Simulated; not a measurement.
**GaSb (F-43m) under uniaxial strain along [110]**

Aim: how do the optical modes of GaSb (F-43m) shift and split under this strain?

Method: DFT PBEsol, scalar-relativistic, plane waves, PAW; PAW set soft_1.

The database entry behind the starting cell differs from later determinations by our own check (about 0.4 % long), so it need not match the best structure at ambient conditions.

## Step 1: Set-up

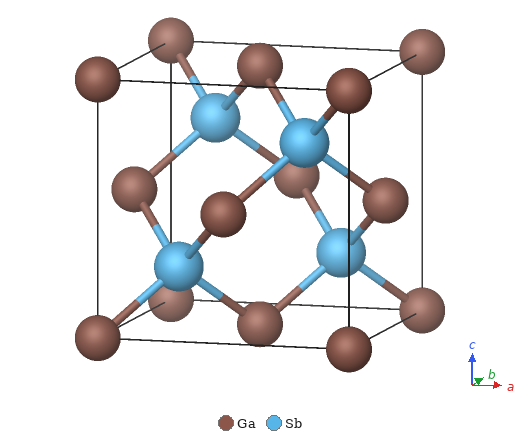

Start, viewed slightly off an axis; gallium brown, antimony blue. This picture shows the conventional cell, with its axes. Bonds to atoms that aren't drawn are left out. Some periodic images of atoms are drawn too.

## Step 2: Bringing the structure to rest

Harmonic phonons are second derivatives at a point where the forces vanish, and they are wanted at zero stress, so atoms and cell are relaxed first.

Input file input.yaml:

```yaml
crystal:
  lattice:
    - [0.0, 3.059, 3.059]
    - [3.059, 0.0, 3.059]
    - [3.059, 3.059, 0.0]
  atoms:
    - { symbol: Ga, position: [0.0, 0.0, 0.0] }
    - { symbol: Sb, position: [0.75, 0.75, 0.75] }
kpoints:
  mp_grid: { grid: [12, 12, 12] }
hamiltonian:
  xc: pbesol
  pseudopotentials: { kind: paw, paw: { folder: soft_1 }, xc_functional: pbe }
scf:
  occupations: { method: gaussian, width: 0.1 }
output:
  forces: true
  stress: true
  eigenvalues: true
  write_density: true
  write_potential: true
  elf: true
  volumetric_format: npy
relax:
  adjacent_minimum: "off"
  f_tol: 0.005
  max_steps: 80
  cell: { stress_tol: 0.05 }
```

Run with:

```bash
dft run input.yaml --threads 4 --pin off --max-ram 10240MiB --backend cpu --events-out ev --progress --plain --runs-dir out
```

Numbers of over 12 decimals in the logs are rounded to 6 here.

What it wrote:

```text
Engine: dft, x86_64-unknown-linux-gnu
Pseudopotentials: kind: paw
Pseudopotential: Ga, paw, valence charge 13, recommended cutoff 420 eV (normal), soft_1/Ga.paw
Pseudopotential: Sb, paw, valence charge 15, recommended cutoff 420 eV (normal), soft_1/Sb.paw
Functional definition: PBEsol
  exchange = pbesol_x
  correlation = pbesol_c
Crystal: 2 atoms, lattice volume = 57.249 Å³
Basis set: ecut = 420 eV, 1139 PW (Γ), exchange–correlation on 60×60×60 points (8 copies of the dense FFT grid, shifted against one another)
Bands: 18, of which v1, the nominal top of the filled ones, is band 14 counted from 1 (13 counted from 0)
Symmetry: 24 space group operations
Space group: F-43m (ITA 216), of the structure as read, at distance tolerance 3.9e-5 Å
k-points: 72 of 1728 (time reversal used)
Non-local potential: Ga, projectors of the file, l = 0: 2, l = 1: 2, l = 2: 3, l = 3: 1
Non-local potential: Sb, projectors of the file, l = 0: 2, l = 1: 2, l = 2: 2, l = 3: 1
PAW form: soft (Blöchl's): semilocal exchange-correlation on the pseudo side does not see the compensation charge
PAW frozen core: Ga, regenerated for the run's functional, and the local potential with it (the file was generated under x = pbe(κ = 0.804, μ = 0.219515), c = pbe(β = 0.066725))
PAW frozen core: Sb, regenerated for the run's functional, and the local potential with it (the file was generated under x = pbe(κ = 0.804, μ = 0.219515), c = pbe(β = 0.066725))
PAW one-centre angular grid: Ga, 590 points (default); XC on 64 Gauss nodes
PAW one-centre angular grid: Sb, 590 points (default); XC on 64 Gauss nodes
Initial density: superposition of atomic densities (chi_scale 0.1, normalization cell, long waves kept (reshape's long-wave potential 0.00 eV rms))
Initial wavefunctions: pseudopotential atomic-orbital guess
Functional: x = pbesol(κ = 0.804, μ = 0.123457), c = pbesol(β = 0.046)
SCF iter   1: F=—  HF=-10151.700737 eV  |F-HF|=—  |Δ(HF+E_count)|=         —  Δρ=3.16e-2  dr2=4.08e-1  ethr=3.10e-3  ⟨swp⟩=6.0  Hψ=6994  notcnv=0
preconditioner: auto → none  [insulator: Δε(μ)=0.354 eV  Ē_g=14.716 eV  σ=0.100 eV  W_gap=0.75  n_scr=14 (ndim 8)  ℏωp=20.8 eV  f_vac=0.007  D(μ)=0.03/eV (n_scr^D=0)  ε∞_Penn≈3.0]
SCF iter   2: F=—  HF=-10151.624601 eV  |F-HF|=—  |Δ(HF+E_count)|=   7.61e-2  Δρ=1.44e-2  dr2=6.92e-2  ethr=1.46e-3  ⟨swp⟩=2.1  Hψ=2165  notcnv=0
SCF iter   3: F=—  HF=-10151.622921 eV  |F-HF|=—  |Δ(HF+E_count)|=   1.68e-3  Δρ=5.02e-3  dr2=1.39e-2  ethr=2.47e-4  ⟨swp⟩=2.0  Hψ=2232  notcnv=0
SCF iter   4: F=—  HF=-10151.616726 eV  |F-HF|=—  |Δ(HF+E_count)|=   6.20e-3  Δρ=8.00e-4  dr2=2.05e-4  ethr=4.96e-5  ⟨swp⟩=2.0  Hψ=2226  notcnv=0
SCF iter   5: F=—  HF=-10151.616705 eV  |F-HF|=—  |Δ(HF+E_count)|=   2.13e-5  Δρ=3.67e-4  dr2=2.72e-5  ethr=7.32e-7  ⟨swp⟩=2.0  Hψ=1945  notcnv=0
SCF iter   6: F=—  HF=-10151.616705 eV  |F-HF|=—  |Δ(HF+E_count)|=   7.32e-7  Δρ=3.02e-5  dr2=4.04e-7  ethr=9.70e-8  ⟨swp⟩=2.0  Hψ=2235  notcnv=0
SCF iter   7: F=-10151.616705 eV  HF=-10151.616705 eV  |F-HF|=1.70e-8  |Δ(HF+E_count)|=   8.39e-8  Δρ=6.21e-6  dr2=1.86e-8  ethr=3.57e-10  ⟨swp⟩=11.0  Hψ=10739  notcnv=0
SCF 1 converged in 7 iterations: F = -10151.616705 eV  dr2 = 1.86e-8
  greatest PAW one-centre occupation: 0.996 electrons in one spin orbital (limit 2), on the Sb atom at site 1 (counted from 0), in its partial waves of l = 2
relax step   1: F+E_penalty+E_count = -10151.61670530 eV  Δ(F+E_penalty+E_count) = +0.000e0 eV  max|allowed force component| = 8.316e-17 eV/Å  Δτ_max = 0.0000 Å  P = -0.157 GPa  Ω = 57.249 Å³  (7 SCF iters, dr2 threshold 1.00e-7 eV, accepted)
Crystal: 2 atoms, lattice volume = 57.018 Å³
Initial density: handed on by an earlier stage of this run
Initial wavefunctions: those handed on with the density
iter 1 solved again at ethr=7.27e-8 eV; its pass at ethr=3.10e-3 eV (dr2=2.04e-5 eV) is discarded
SCF iter   1: F=—  HF=-10151.616811 eV  |F-HF|=—  |Δ(HF+E_count)|=         —  Δρ=1.45e-4  dr2=1.39e-5  ethr=7.27e-8  ⟨swp⟩=3.4  Hψ=8213  notcnv=0
preconditioner: auto → none  [insulator: Δε(μ)=0.348 eV  Ē_g=14.546 eV  σ=0.100 eV  W_gap=0.75  n_scr=14 (ndim 8)  ℏωp=20.9 eV  f_vac=0.077  D(μ)=0.03/eV (n_scr^D=0)  ε∞_Penn≈3.1]
SCF iter   2: F=—  HF=-10151.616812 eV  |F-HF|=—  |Δ(HF+E_count)|=   1.82e-7  Δρ=6.41e-5  dr2=2.19e-6  ethr=4.95e-8  ⟨swp⟩=2.0  Hψ=1837  notcnv=0
SCF iter   3: F=—  HF=-10151.616812 eV  |F-HF|=—  |Δ(HF+E_count)|=   8.60e-7  Δρ=2.97e-5  dr2=4.75e-7  ethr=7.83e-9  ⟨swp⟩=2.0  Hψ=1945  notcnv=0
SCF iter   4: F=-10151.616812 eV  HF=-10151.616812 eV  |F-HF|=7.10e-9  |Δ(HF+E_count)|=   2.18e-7  Δρ=5.71e-6  dr2=1.13e-8  ethr=2.19e-10  ⟨swp⟩=7.1  Hψ=8978  notcnv=0
SCF 2 converged in 4 iterations: F = -10151.616812 eV  dr2 = 1.13e-8
relax step   2: F+E_penalty+E_count = -10151.61681216 eV  Δ(F+E_penalty+E_count) = -1.069e-4 eV  max|allowed force component| = 1.699e-17 eV/Å  Δτ_max = 0.0000 Å  P = +0.049 GPa  Ω = 57.018 Å³  energy of the carried Pulay correction = +2.864e-5 eV  (4 SCF iters, dr2 threshold 6.14e-8 eV, accepted)
Initial wavefunctions: pseudopotential atomic-orbital guess (no wavefunctions were taken with the density)
iter 1 solved again at ethr=4.18e-7 eV; its pass at ethr=3.10e-3 eV (dr2=1.17e-4 eV) is discarded
SCF iter   1: F=—  HF=-10151.616781 eV  |F-HF|=—  |Δ(HF+E_count)|=         —  Δρ=6.86e-6  dr2=1.59e-8  ethr=4.18e-7  ⟨swp⟩=3.0  Hψ=10422  notcnv=0
eigensolver tolerance schedule: the retry pair's looser diagonalisation over-reported the residual by 7382.14 of it (diagonalisation noise at 272.04 of the residual, at the tolerance the schedule requests for it); recorded, not acted on — ethr = c·dr2/N_el stays at c = 1.0e-1
preconditioner: auto → none  [insulator: Δε(μ)=0.348 eV  Ē_g=14.544 eV  σ=0.100 eV  W_gap=0.75  n_scr=14 (ndim 8)  ℏωp=20.9 eV  f_vac=0.077  D(μ)=0.03/eV (n_scr^D=0)  ε∞_Penn≈3.1]
SCF iter   2: F=—  HF=-10151.616781 eV  |F-HF|=—  |Δ(HF+E_count)|=   5.21e-7  Δρ=4.93e-6  dr2=6.75e-9  ethr=5.67e-11  ⟨swp⟩=3.1  Hψ=2849  notcnv=0
SCF iter   3: F=—  HF=-10151.616781 eV  |F-HF|=—  |Δ(HF+E_count)|=   3.79e-9  Δρ=1.49e-6  dr2=9.80e-10  ethr=2.41e-11  ⟨swp⟩=2.1  Hψ=2058  notcnv=0
SCF iter   4: F=—  HF=-10151.616781 eV  |F-HF|=—  |Δ(HF+E_count)|=  8.82e-10  Δρ=3.80e-7  dr2=1.04e-10  ethr=3.50e-12  ⟨swp⟩=2.0  Hψ=1945  notcnv=0
SCF iter   5: F=-10151.616781 eV  HF=-10151.616781 eV  |F-HF|=3.64e-12  |Δ(HF+E_count)|=  2.00e-11  Δρ=1.74e-7  dr2=1.37e-11  ethr=1.00e-12  ⟨swp⟩=6.2  Hψ=6268  notcnv=0
SCF 3 converged in 5 iterations: F = -10151.616781 eV  dr2 = 1.37e-11
relax step   3: F+E_penalty+E_count = -10151.61678082 eV  Δ(F+E_penalty+E_count) = +3.134e-5 eV  max|allowed force component| = 2.606e-17 eV/Å  Δτ_max = 0.0000 Å  P = +0.049 GPa  Ω = 57.018 Å³  stress off target by 4.94e-2 GPa  SCF on the basis re-selected at this cell (its energy is not comparable with the rows above)  (5 SCF iters)
basis re-selected at this cell: Δ(F+E_penalty+E_count) = +3.134e-5 eV, ΔP = -0.000 GPa vs the last step (what re-selecting the basis moved, of the pressure what is left beyond the Pulay correction that the steps carried, after the strain that the cell walked since its last selection, with what the two solves' SCF thresholds leave and, on support functions, any second-order correction that the steps lacked; it is no m [...]
SCF converged after 5 iterations
Free energy (F): -10151.616781 eV
Harris-Foulkes:  -10151.616781 eV  (|F-HF|=3.64e-12)
Internal energy: -10151.616653 eV  (E = F + TS)
E sigma→0 (E₀):  -10151.616717 eV
Entropy (-TS):   -0.000127 eV (-0.064 meV/atom)
Fermi energy:    7.787809 eV
--- Per-component energies (eV) ---
  E_band       = -260.130712
  E_kinetic    = 275.775138
  E_local      = -3376.131394  (includes V_loc(G=0)·N_el)
  E_nonlocal   = 299.710278
  E_hartree    = 1726.302224
  E_xc         = -160.392773
  E_vxc        = -146.093303  (∫ρ·V_xc dr)
  E_paw        = -6420.789942  (= ΣΔE_a)
  E_vpaw       = -765.995719  (= ΣTr[D̂ρ^β])
  E_aug_tail   = -0.000075  (compensation charges beyond the density's cutoff)
  E_ewald      = -2497.284943
  E_core_change = 1.194834  (= ΣΔE_core)
  E_smearing   = -0.000127  (= −TS)
  E_closure    = -0.000000  (closes the sum)
  Σ components = -10151.616781   (vs F -10151.616781, Δ=0.00e0)
--- Forces (eV/Å), atoms counted from 1 ---
  atom   1  Ga    -0.00000000    -0.00000000    -0.00000000
  atom   2  Sb     0.00000000     0.00000000    -0.00000000
  max |Σ_I F_I| component: 4.04e-17 eV/Å
--- Stress (GPa, compression-positive) ---
        0.049353       0.000000       0.000000
        0.000000       0.049353       0.000000
       -0.000000       0.000000       0.049353
  P = ⅓ Tr σ = 0.0494 GPa (0.494 kbar)
--- Band table (eV; the first three rows and the last of 72) ---
  k-point 0: bands = [... 10 lower, -3.8019, 7.7295, 7.7295, 7.7295, 7.7410, 10.4990, 10.4990, 10.4990]
  k-point 1: bands = [... 10 lower, -3.7299, 6.4086, 7.6050, 7.6050, 8.6140, 10.6700, 10.6700, 10.7464]
  k-point 2: bands = [... 10 lower, -3.5181, 5.0066, 7.3241, 7.3241, 8.7159, 11.0444, 11.0444, 11.6496]
  k-point 71: bands = [... 10 lower, -1.2935, 1.0391, 4.3418, 4.5637, 11.4090, 11.9846, 12.1152, 12.4390]
--- Relaxed structure (2 steps of the walk, 2 accepted, 1 SCFs on fresh bases) ---
  F+E_penalty+E_count = -10151.61678082 eV   max|allowed force component| = 2.606e-17 eV/Å   (the final SCF, on the basis selected at the relaxed cell)
  cell:  # Å, volume = 57.0179 Å³
    - [0, 3.054877, 3.054877]
    - [3.054877, 0, 3.054877]
    - [3.054877, 3.054877, 0]
  atoms:
    - { symbol: Ga, position: [0, 0, 0] }
    - { symbol: Sb, position: [0.750000, 0.750000, 0.750000] }
```

Run time: 8 s. Hardware: 4 threads of Intel Xeon at 2.60GHz (Ice Lake), shared host; peak memory 0.51 GiB.

Step by step:

```
step  energy less that of the first step (eV)  largest force component (eV/Å)  pressure (GPa)  volume (Å³)
   1                                   0.0000                          0.0000           -0.16        57.25
   2                                  -0.0001                          0.0000            0.05        57.02
  3*                                  -0.0001                          0.0000            0.05        57.02
```

Relaxation steps marked * repeat the geometry before them on a plane-wave basis chosen anew for their cell, so energy and pressure can jump there.

The run keeps the 24 symmetry operations that it works with, so distortions that break them were not tested.

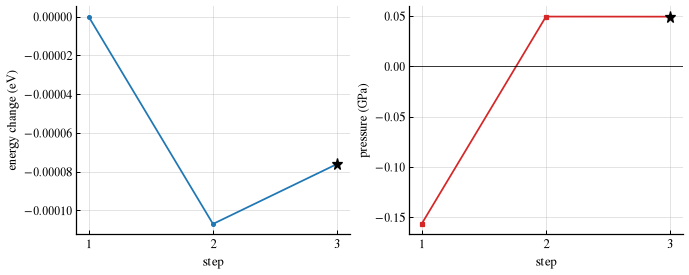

Energy and pressure along the relaxation. Stars mark steps on a basis chosen anew.

```
conventional cell, symmetrised  before  after  change
                         a (Å)   6.118  6.110  -0.1 %
                         b (Å)   6.118  6.110  -0.1 %
                         c (Å)   6.118  6.110  -0.1 %
              volume (Å³/atom)   28.62  28.51  -0.4 %
```

Final coordinates:

```cif
data_structure
_symmetry_space_group_name_H-M 'P 1'
_symmetry_Int_Tables_number 1
_cell_length_a 4.3202
_cell_length_b 4.3202
_cell_length_c 4.3202
_cell_angle_alpha 60.000
_cell_angle_beta 60.000
_cell_angle_gamma 60.000
_cell_volume 57.02
loop_
_atom_site_label
_atom_site_type_symbol
_atom_site_fract_x
_atom_site_fract_y
_atom_site_fract_z
_atom_site_occupancy
Ga1 Ga 0.00000 0.00000 0.00000 1
Sb2 Sb 0.75000 0.75000 0.75000 1
```

This step gave:

```yaml
pressure: 0.04935 GPa
volume_per_atom: 28.51 Å³
gap_on_the_k_mesh: 0 eV
```

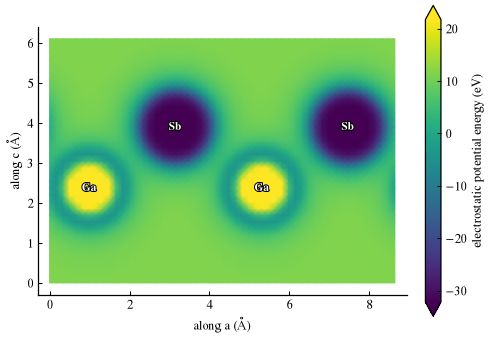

Electrostatic potential energy in the ac plane of a cell with a along [110], b along [-110] and c along [001] of the cube at fractional y = 0.000, with atoms of Ga and Sb within 0.2 Å of it. With pseudopotentials it is smooth inside the atoms' cores, unlike the true potential. The map starts off the cell's origin, so that atoms lie inside it.

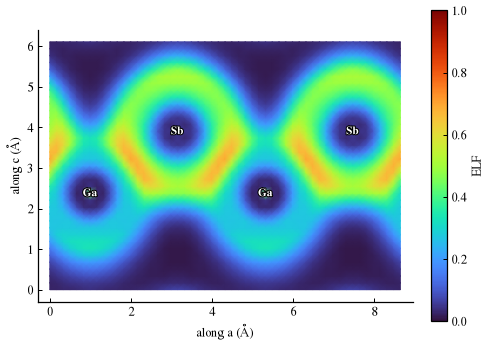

ELF in the ac plane of a cell with a along [110], b along [-110] and c along [001] of the cube at fractional y = 0.000, with atoms of Ga and Sb within 0.2 Å of it. It is the smooth field of the valence electrons, not physical close to the nuclei. The map starts off the cell's origin, so that atoms lie inside it.

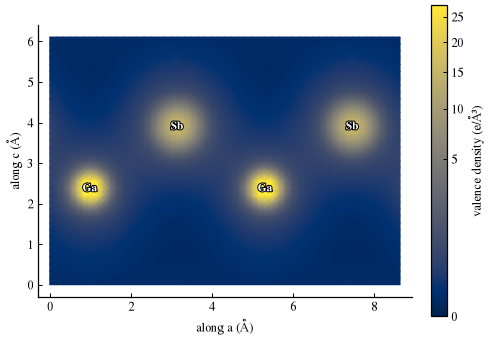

Valence density in the ac plane of a cell with a along [110], b along [-110] and c along [001] of the cube at fractional y = 0.000, with atoms of Ga and Sb within 0.2 Å of it. It is the smooth field of the valence electrons, not physical close to the nuclei. The map starts off the cell's origin, so that atoms lie inside it. The colour scale is stretched toward low values.

In this step the volume went from 28.62 to 28.51 Å³/atom.

## Step 3: Tight relaxation

At this level the gap closes at Γ, and partly filled states there would soften the modes. So, after a tight relaxation on a Γ-centred mesh that is not shown, the volume is relaxed again on 12×12×12 points shifted off Γ, the mesh of all runs that follow.

Input file input.yaml:

```yaml
crystal:
  lattice:
    - [0.0, 3.0559941287, 3.0559941287]
    - [3.0559941287, 0.0, 3.0559941287]
    - [3.0559941287, 3.0559941287, 0.0]
  atoms:
    - { symbol: Ga, position: [0.0, 0.0, 0.0] }
    - { symbol: Sb, position: [0.75, 0.75, 0.75] }
kpoints:
  mp_grid: { grid: [12, 12, 12], shift: [0.5, 0.5, 0.5] }
hamiltonian:
  xc: pbesol
  pseudopotentials: { kind: paw, paw: { folder: soft_1 }, xc_functional: pbe }
scf:
  occupations: { method: gaussian, width: 0.015 }
output:
  forces: true
  stress: true
  eigenvalues: true
relax:
  adjacent_minimum: "off"
  f_tol: 0.001
  max_steps: 60
  cell: { stress_tol: 0.01, fix: [shape] }
```

What it wrote:

```text
[...]
k-point 181: bands = [... 10 lower, -2.1235, 1.3494, 5.9048, 6.4658, 8.7005, 11.3181, 11.6730, 14.4030]
--- Relaxed structure (3 steps of the walk, 3 accepted, 1 SCFs on fresh bases) ---
[...]
cell:  # Å, volume = 57.0691 Å³
    - [0, 3.055791, 3.055791]
    - [3.055791, 0, 3.055791]
    - [3.055791, 3.055791, 0]
  atoms:
    - { symbol: Ga, position: [1.609544777395549e-5, 1.6095447773955502e-5, 1.609544777395549e-5] }
    - { symbol: Sb, position: [0.749984, 0.749984, 0.749984] }
[key lines of the parts left out:]
SCF converged after 7 iterations
Free energy (F): -10151.617617 eV
Fermi energy:    7.885281 eV
P = ⅓ Tr σ = -0.0001 GPa (-0.001 kbar)
```

The job ended after 15 s (4 threads; peak memory 0.59 GiB; 55 s of CPU time).

Little changed from the start: no atom moved by 0.005 Å and no cell edge by 0.1 %.

Numbers from this step:

- pressure: -1.37e-4 GPa
- gap on the k-mesh: 0.4024 eV
- volume per atom: 28.53 Å³

The largest force component left is 0.0083 meV/Å and the pressure is 0.000 GPa, within the tolerances set. The cell now holds 28.53 Å³/atom.

## Step 4: Modes at rest

Phonons follow from the second derivative of the energy, found here by linear response.

The modes at rest are the reference of the series.

input.yaml, the sections that differ from step 3:

```yaml
crystal:
  lattice:
    - [0.0, 3.055790884, 3.055790884]
    - [3.055790884, 0.0, 3.055790884]
    - [3.055790884, 3.055790884, 0.0]
  atoms:
    - { symbol: Ga, position: [1.60954e-05, 1.60954e-05, 1.60954e-05] }
    - { symbol: Sb, position: [0.7499839046, 0.7499839046, 0.7499839046] }
output:
  eigenvalues: true
phonons:
  method: dfpt
# kpoints, hamiltonian, scf: as in step 3
# relax: removed
```

What it wrote:

```text
[...]
Crystal: 2 atoms, lattice volume = 57.069 Å³
Basis set: ecut = 420 eV, 1139 PW (Γ), exchange–correlation on 60×60×60 points (8 copies of the dense FFT grid, shifted against one another)
Bands: 18, of which v1, the nominal top of the filled ones, is band 14 counted from 1 (13 counted from 0)
Symmetry: 6 space group operations
k-points: 468 of 1728 (irreducible under 2 space group operations, time reversal used)
[...]
SCF iter   1: F=—  HF=-10151.701731 eV  |F-HF|=—  |Δ(HF+E_count)|=         —  Δρ=3.16e-2  dr2=4.09e-1  ethr=3.10e-3  ⟨swp⟩=6.1  Hψ=45714  notcnv=0
[...]
SCF iter   9: F=-10151.617617 eV  HF=-10151.617617 eV  |F-HF|=9.09e-12  |Δ(HF+E_count)|=  3.49e-10  Δρ=1.56e-7  dr2=7.85e-12  ethr=1.00e-12  ⟨swp⟩=5.0  Hψ=46463  notcnv=0
SCF 1 converged in 9 iterations: F = -10151.617617 eV  dr2 = 7.85e-12
[...]
DFPT response loops at Γ: preconditioner auto → none (the input reference at scf.mixing.eps_inf says where Resta's filter doesn't serve); β = 0.50; Broyden in place of MSR1
SCF converged after 9 iterations
Free energy (F): -10151.617617 eV
[...]
Internal energy: -10151.617617 eV  (E = F + TS)
E sigma→0 (E₀):  -10151.617617 eV
Fermi energy:    7.885281 eV
[...]
--- Band table (eV; the first three rows and the last of 468) ---
  k-point 0: bands = [... 10 lower, -3.7897, 7.0825, 7.6839, 7.6839, 8.2520, 10.5333, 10.5333, 10.5379]
  k-point 1: bands = [... 10 lower, -3.6941, 6.0725, 7.3232, 7.6256, 8.7991, 10.6264, 10.6544, 11.0823]
  k-point 2: bands = [... 10 lower, -3.4607, 4.7370, 6.9615, 7.3736, 8.8401, 10.9592, 11.1416, 11.9474]
  k-point 467: bands = [... 10 lower, -2.1646, 1.3356, 6.3617, 6.5216, 8.2845, 11.3908, 11.5249, 14.1539]
--- Phonons (Γ-DFPT): 2 representative perturbations + reference, on 468 of 1728 k-points (Σ response iterations 6) ---
  k mesh reduced under 2 symmetry operations, with k and −k counted as one. Each operation leaves every solved perturbation unchanged. A smaller set is not used because it would not reduce the number of displacements times k-points to solve
  ASR residual: 2.373e-4 → 0.000e0 eV/Å²; symmetrization residual: 7.928e-6 eV/Å²
  ASR residual per site (eV/Å²): 2.37e-4 6.55e-5
  Γ frequencies (cm⁻¹): 0.00 0.00 0.00 220.48 220.48 220.52
  non-analytic LO–TO correction: not included (Born effective charges unavailable; polar crystals: no LO–TO splitting at Γ)
```

The job ended after 30 s (4 threads; peak memory 1.6 GiB; 1.8 min of CPU time).

Numbers from this step:

| Quantity | Value |
| --- | --- |
| sum-rule residual before enforcement | 2.37e-4 eV/Å² |
| highest optical mode at the zone centre (no LO-TO term) | 220.5 cm⁻¹ |
| lowest optical zone-centre mode | 220.5 cm⁻¹ |

Patterns of degenerate modes are one choice out of their space. The modes at Γ (shares of kinetic energy by element, %):

```
mode  frequency (cm⁻¹)  Ga %  Sb %
   1               0.0    36    64
   2               0.0    36    64
   3               0.0    36    64
   4             220.5    64    36
   5             220.5    64    36
   6             220.5    64    36
```

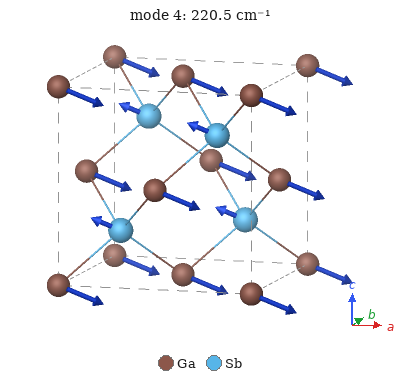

Displacement patterns of mode 4 at Γ; arrows are exaggerated. Bonds to atoms that aren't drawn are left out. Some periodic images of atoms are drawn too.

Before it was imposed, the acoustic sum rule was missed by 2.4e-4 eV/Å². Small misses are needed for a sound result but don't prove that mesh and cutoff are converged. The lowest optical mode is real, 220 cm⁻¹.

(Part 1 of 2 ends here.)

[Logs are printed without paths, hosts, clocks, repeated set-up lines and the standing remarks that a program may print on its own settings, such as how far it seeks lower states.]

[Hosts, paths, dates, database ids (printed as entryN), source tags and the programs' standing remarks are cut or masked in the printed files.]
